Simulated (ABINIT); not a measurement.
**Effective mass calculation of TlF (part 1 of 2)**

- system: TlF (Fm-3m, 2 atoms in the cell)
- method: Kohn-Sham DFT of a periodic cell, LDA-Teter, JTH PAW LDA v2.0 sp, no spin polarisation (ABINIT 10.8.3)

The structure derives from a Materials Project entry.

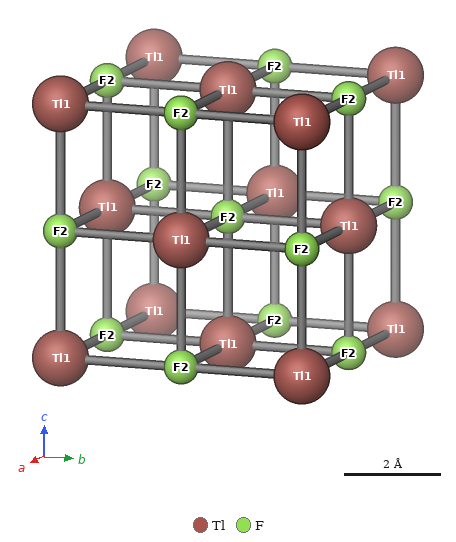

*The structure as given in the input (ball-and-stick view of the cell 4 times as large as that of the calculation, set on its symmetry axes, seen slightly off an axis; atoms are numbered from 1 in the order of the input).*

Near neighbours in the crystal (not all of them lie inside the picture): Tl has 6 F at 2.70 Å; F has 6 Tl at 2.70 Å.

**Input**
```
# Datasets
ndtset 3

# Pseudopotentials
pp_dirpath "./"
pseudos "Tl.LDA_PW-JTH_sp.xml, F.LDA_PW-JTH.xml"

# Structure
acell 3.8248072737 3.8248072737 3.8248072737 Angstrom
rprim
     0.0000000000     0.7071067812     0.7071067812
     0.7071067812     0.0000000000     0.7071067812
     0.7071067812     0.7071067812     0.0000000000
ntypat 2
znucl 81 9
natom 2
typat 1 2
chkprim 0
chksymtnons 0
tolsym 1.0e-6
xred
            0.0            0.0            0.0
            1/2            1/2            1/2

# Plane-wave basis
ecut 489.804952 eV
pawecutdg 36.0
ecutsm 0.5

# Exchange and correlation
ixc 1

# Bands and occupations
occopt 1

# SCF cycle
nstep 80
diemac 6.0

# Output
iomode 3
prteig 0
prtebands 0

# Dataset 1: ground state
kptopt1 1
ngkpt1 6 6 6
nshiftk1 1
shiftk1 0.0 0.0 0.0
nband1 5
tolvrs1 1.0e-14
prtden1 1
prtwf1 0

# Datasets 2 and 3: the band edges
kptopt2 0
nkpt2 1
kpt2
  1/2 0.0 0.0
istwfk2 1*1
nband2 10
getden2 1
kptopt3 0
nkpt3 1
kpt3
  1/2 0.0 0.0
istwfk3 1*1
nband3 10
getden3 1

# Dataset 2: bands at fixed density
iscf2 -2
nbdbuf2 2
tolwfr2 1.0e-20
nstep2 200

# Dataset 3: effective masses
iscf3 -3
getwfk3 2
rfelfd3 2
rfdir3 1 1 1
nqpt3 1
qpt3 0.0 0.0 0.0
tolwfr3 1.0e-20
nbdbuf3 2
nstep3 200
efmas3 1
efmas_bands3 5 6
efmas_calc_dirs3 1
efmas_n_dirs3 5
efmas_dirs3
  1 0 0
  0 1 0
  0 0 1
  1 1 0
  1 1 1
efmas_ntheta3 40
prtwf3 0
prtden3 0
prtpot3 0
```

Hardware: 1 thread of Arm Neoverse V1, 24 GiB of memory available, shared host.

Launched with:
```bash
abinit run.abi > log 2>&1
```

**Output**
```
.Version 10.8.3 of ABINIT
 DATASET    1 : space group Fm -3 m (#225); Bravais cF (face-center cubic)
================================================================================
 Values of the parameters that define the memory need for DATASET  1.
     intxc =       0    ionmov =       0      iscf =      17    lmnmax =       8
     lnmax =       4     mgfft =      30  mpssoang =       2    mqgrid =    3001
     natom =       2  nloc_mem =       2    nspden =       1   nspinor =       1
    nsppol =       1      nsym =      48    n1xccc =       1    ntypat =       2
    occopt =       1   xclevel =       1
       mpw =         983          nfft =       27000          nkpt =          16
 PAW method is used; the additional fine FFT grid is defined by:
   mgfftf=        40    nfftf =     64000
================================================================================
================================================================================

 DATASET    2 : space group Fm -3 m (#225); Bravais cF (face-center cubic)
================================================================================
 Values of the parameters that define the memory need for DATASET  2.
     intxc =       0    ionmov =       0      iscf =      -2    lmnmax =       8
     lnmax =       4     mgfft =      30  mpssoang =       2    mqgrid =    3001
     natom =       2  nloc_mem =       2    nspden =       1   nspinor =       1
    nsppol =       1      nsym =      48    n1xccc =       1    ntypat =       2
    occopt =       1   xclevel =       1
       mpw =         978          nfft =       27000          nkpt =           1
 PAW method is used; the additional fine FFT grid is defined by:
   mgfftf=        40    nfftf =     64000
================================================================================
================================================================================

 DATASET    3 : space group Fm -3 m (#225); Bravais cF (face-center cubic)
================================================================================
 Values of the parameters that define the memory need for DATASET  3 (RF).
     intxc =       0      iscf =      -3    lmnmax =       8     lnmax =       4
     mgfft =      30  mpssoang =       2    mqgrid =    3001     natom =       2
  nloc_mem =       2    nspden =       1   nspinor =       1    nsppol =       1
      nsym =      48    n1xccc =       1    ntypat =       2    occopt =       1
   xclevel =       1
      nfft =       27000          nkpt =           1
================================================================================
================================================================================

--------------------------------------------------------------------------------
------------- Echo of variables that govern the present computation ------------
--------------------------------------------------------------------------------
 -outvars: echo values of preprocessed input variables --------
            acell      7.2278382317E+00  7.2278382317E+00  7.2278382317E+00 Bohr
              amu      2.04383300E+02  1.89984032E+01
          chkprim           0
      chksymtnons           0
           diemac      6.00000000E+00
             ecut      1.80000000E+01 Hartree
           ecutsm      5.00000000E-01 Hartree
           getden1          0
           getden2          1
           getden3          1
           getwfk1          0
           getwfk2          0
           getwfk3          2
             iscf1         17
             iscf2         -2
             iscf3         -3
           jdtset        1    2    3
           kptopt1          1
           kptopt2          0
           kptopt3          0
         kptrlatt        6    0    0      0    6    0      0    0    6
          kptrlen1     4.33670294E+01
          kptrlen2     3.00000000E+01
          kptrlen3     3.00000000E+01
            natom           2
            nband1          5
            nband2         10
            nband3         10
           nbdbuf1          0
           nbdbuf2          2
           nbdbuf3          2
           ndtset           3
            ngfft          30      30      30
          ngfftdg          40      40      40
             nkpt1         16
             nkpt2          1
             nkpt3          1
             nqpt1          0
             nqpt2          0
             nqpt3          1
            nstep1         80
            nstep2        200
            nstep3        200
             nsym          48
           ntypat           2
        optdriver1          0
        optdriver2          0
        optdriver3          1
        pawecutdg      3.60000000E+01 Hartree
           prtden1          1
           prtden2          1
           prtden3          0
        prtebands           0
           prteig           0
            prtwf1          0
            prtwf2          1
            prtwf3          0
           rfelfd1          0
           rfelfd2          0
           rfelfd3          2
            rprim      0.0000000000E+00  7.0710678120E-01  7.0710678120E-01
                       7.0710678120E-01  0.0000000000E+00  7.0710678120E-01
                       7.0710678120E-01  7.0710678120E-01  0.0000000000E+00
           shiftk1     0.00000000E+00  0.00000000E+00  0.00000000E+00
           shiftk2     5.00000000E-01  5.00000000E-01  5.00000000E-01
           shiftk3     5.00000000E-01  5.00000000E-01  5.00000000E-01
          spgroup         225
           tolsym      1.00000000E-06
           tolvrs1     1.00000000E-14
           tolvrs2     0.00000000E+00
           tolvrs3     0.00000000E+00
           tolwfr1     0.00000000E+00
           tolwfr2     1.00000000E-20
           tolwfr3     1.00000000E-20
            typat      1  2
           useylm           1
           xangst      0.0000000000E+00  0.0000000000E+00  0.0000000000E+00
                       2.7045471600E+00  2.7045471600E+00  2.7045471600E+00
            xcart      0.0000000000E+00  0.0000000000E+00  0.0000000000E+00
                       5.1108534270E+00  5.1108534270E+00  5.1108534270E+00
             xred      0.0000000000E+00  0.0000000000E+00  0.0000000000E+00
                       5.0000000000E-01  5.0000000000E-01  5.0000000000E-01
            znucl       81.00000    9.00000

================================================================================

 chkinp: Checking input parameters for consistency, jdtset=   1.

 chkinp: Checking input parameters for consistency, jdtset=   2.

 chkinp: Checking input parameters for consistency, jdtset=   3.

================================================================================
== DATASET  1 ==================================================================

--- !DatasetInfo
iteration_state: {dtset: 1, }
dimensions: {natom: 2, nkpt: 16, mband: 5, nsppol: 1, nspinor: 1, nspden: 1, mpw: 983, }
cutoff_energies: {ecut:  18.0, pawecutdg:  36.0, }
electrons: {nelect:   1.00000000E+01, charge:   0.00000000E+00, occopt:   1.00000000E+00, tsmear:   1.00000000E-02, }
meta: {optdriver: 0, ionmov: 0, optcell: 0, iscf: 17, paral_kgb: 0, }
...

 Exchange-correlation functional for the present dataset will be:
  LDA: new Teter (4/93) with spin-polarized option - ixc=1
  S. Goedecker, M. Teter, J. Huetter, PRB 54, 1703 (1996)

 Real(R)+Recip(G) space primitive vectors, cartesian coordinates (Bohr,Bohr^-1):
 R(1)=  0.0000000  5.1108534  5.1108534  G(1)= -0.0978310  0.0978310  0.0978310
 R(2)=  5.1108534  0.0000000  5.1108534  G(2)=  0.0978310 -0.0978310  0.0978310
 R(3)=  5.1108534  5.1108534  0.0000000  G(3)=  0.0978310  0.0978310 -0.0978310
 Unit cell volume ucvol=  2.6699939E+02 bohr^3
 Angles (23,13,12)=  6.00000000E+01  6.00000000E+01  6.00000000E+01 degrees

 Coarse grid specifications (used for wave-functions):

 getcut: wavevector=  0.0000  0.0000  0.0000  ngfft=  30  30  30
         ecut(hartree)=     18.000   => boxcut(ratio)=   2.17567

 Fine grid specifications (used for densities):

 getcut: wavevector=  0.0000  0.0000  0.0000  ngfft=  40  40  40
         ecut(hartree)=     36.000   => boxcut(ratio)=   2.04897

--- Pseudopotential description ------------------------------------------------
- pspini: atom type   1  psp file is ./Tl.LDA_PW-JTH_sp.xml
 Pseudopotential format is: paw10
 basis_size (lnmax)=  4 (lmn_size=  8), orbitals=   0   0   1   1
 Spheres core radius: rc_sph= 2.90164536
 Shapefunction is SIN type: shapef(r)=[sin(pi*r/rshp)/(pi*r/rshp)]**2
 Radius for shape functions =  2.20344523
 Compensation charge density is not taken into account in XC energy/potential

- pspini: atom type   2  psp file is ./F.LDA_PW-JTH.xml
 Pseudopotential format is: paw10
 basis_size (lnmax)=  4 (lmn_size=  8), orbitals=   0   0   1   1
 Spheres core radius: rc_sph= 1.40288605
 Shapefunction is SIN type: shapef(r)=[sin(pi*r/rshp)/(pi*r/rshp)]**2
 Radius for shape functions =  1.20455331
 Compensation charge density is not taken into account in XC energy/potential

   2.35111046E+03                                ecore*ucvol(ha*bohr**3)
--------------------------------------------------------------------------------

================================================================================

--- !BeginCycle
iteration_state: {dtset: 1, }
solver: {iscf: 17, nstep: 80, nline: 4, wfoptalg: 10, }
tolerances: {tolvrs: 1.00E-14, }
...

     iter   Etot(hartree)      deltaE(h)  residm     nres2
 ETOT  1  -26.552634297411    -2.655E+01 4.816E-01 4.944E+00
 ETOT  2  -26.668780701744    -1.161E-01 1.707E-03 2.251E+00
 ETOT  3  -26.666320171015     2.461E-03 4.028E-04 2.537E-01
 ETOT  4  -26.665698581201     6.216E-04 4.038E-04 2.354E-01
 ETOT  5  -26.665714321060    -1.574E-05 4.169E-04 1.585E-01
 ETOT  6  -26.665169657988     5.447E-04 7.447E-05 6.362E-03
 ETOT  7  -26.665195636305    -2.598E-05 7.641E-06 2.188E-04
 ETOT  8  -26.665195471596     1.647E-07 5.449E-06 2.366E-04
 ETOT  9  -26.665195228804     2.428E-07 5.862E-07 1.703E-05
 ETOT 10  -26.665195302282    -7.348E-08 4.808E-07 3.688E-05
 ETOT 11  -26.665195199581     1.027E-07 8.718E-08 5.332E-06
 ETOT 12  -26.665195199674    -9.305E-11 6.820E-08 2.006E-07
 ETOT 13  -26.665195201936    -2.262E-09 1.685E-08 2.009E-09
 ETOT 14  -26.665195203016    -1.079E-09 9.865E-09 1.490E-09
 ETOT 15  -26.665195203444    -4.283E-10 3.003E-09 3.403E-10
 ETOT 16  -26.665195203625    -1.809E-10 1.657E-09 2.267E-11
 ETOT 17  -26.665195203701    -7.595E-11 5.083E-10 1.211E-12
 ETOT 18  -26.665195203731    -3.070E-11 2.867E-10 1.146E-13
 ETOT 19  -26.665195203745    -1.388E-11 8.774E-11 4.347E-13
 ETOT 20  -26.665195203751    -6.295E-12 4.973E-11 4.930E-14
 ETOT 21  -26.665195203752    -9.699E-13 1.523E-11 1.357E-13
 ETOT 22  -26.665195203753    -1.457E-13 8.647E-12 3.601E-14
 ETOT 23  -26.665195203753    -6.466E-13 2.651E-12 7.173E-14
 ETOT 24  -26.665195203754    -7.887E-13 1.507E-12 4.056E-14
 ETOT 25  -26.665195203755    -4.867E-13 4.617E-13 3.393E-14
 ETOT 26  -26.665195203754     1.386E-13 2.629E-13 4.358E-14
 ETOT 27  -26.665195203754     2.487E-13 8.047E-14 1.382E-14
 ETOT 28  -26.665195203755    -1.073E-12 4.589E-14 1.014E-15

 At SCF step   28       nres2   =  1.01E-15 < tolvrs=  1.00E-14 =>converged.

 Cartesian components of stress tensor (hartree/bohr^3)
  sigma(1 1)= -6.23645078E-06  sigma(3 2)=  0.00000000E+00
  sigma(2 2)= -6.23645078E-06  sigma(3 1)=  0.00000000E+00
  sigma(3 3)= -6.23645078E-06  sigma(2 1)=  0.00000000E+00

--- !ResultsGS
iteration_state: {dtset: 1, }
comment   : Summary of ground state results
lattice_vectors:
- [  0.0000000,   5.1108534,   5.1108534, ]
- [  5.1108534,   0.0000000,   5.1108534, ]
- [  5.1108534,   5.1108534,   0.0000000, ]
lattice_lengths: [   7.22784,    7.22784,    7.22784, ]
lattice_angles: [ 60.000,  60.000,  60.000, ] # degrees, (23, 13, 12)
lattice_volume:   2.6699939E+02
convergence: {deltae: -1.073E-12, res2:  1.014E-15, residm:  4.589E-14, diffor: null, }
etotal    :  -2.66651952E+01
entropy   :   0.00000000E+00
fermie    :  -8.14427826E-01
cartesian_stress_tensor: # hartree/bohr^3
- [ -6.23645078E-06,   0.00000000E+00,   0.00000000E+00, ]
- [  0.00000000E+00,  -6.23645078E-06,   0.00000000E+00, ]
- [  0.00000000E+00,   0.00000000E+00,  -6.23645078E-06, ]
pressure_GPa:   1.8348E-01
xred      :
- [  0.0000E+00,   0.0000E+00,   0.0000E+00, Tl]
- [  5.0000E-01,   5.0000E-01,   5.0000E-01,  F]
cartesian_forces: # hartree/bohr
- [ -0.00000000E+00,  -0.00000000E+00,  -0.00000000E+00, ]
- [ -0.00000000E+00,  -0.00000000E+00,  -0.00000000E+00, ]
force_length_stats: {min:   0.00000000E+00, max:   0.00000000E+00, mean:   0.00000000E+00, }
...

 Integrated electronic density in atomic spheres:
 ------------------------------------------------
 Atom  Sphere_radius  Integrated_density
    1        2.90165          1.80305037
    2        1.40289          5.60871861

================================================================================

 ----iterations are completed or convergence reached----

 Mean square residual over all n,k,spin=   57.375E-17; max=  45.895E-15
 reduced coordinates (array xred) for    2 atoms
       0.000000000000      0.000000000000      0.000000000000
       0.500000000000      0.500000000000      0.500000000000
 rms dE/dt=  0.0000E+00; max dE/dt=  0.0000E+00; dE/dt below (all hartree)
    1       0.000000000000      0.000000000000      0.000000000000
    2       0.000000000000      0.000000000000      0.000000000000

 cartesian coordinates (angstrom) at end:
    1      0.00000000000000     0.00000000000000     0.00000000000000
    2      2.70454716001635     2.70454716001635     2.70454716001635

 cartesian forces (hartree/bohr) at end:
    1     -0.00000000000000    -0.00000000000000    -0.00000000000000
    2     -0.00000000000000    -0.00000000000000    -0.00000000000000
 frms,max,avg= 0.0000000E+00 0.0000000E+00   0.000E+00  0.000E+00  0.000E+00 h/b
```

Run time: the ABINIT run behind this (2 atoms in its input) took 7.6 s of wall time on one thread of Arm Neoverse V1. The machine was shared, so the time is rough.
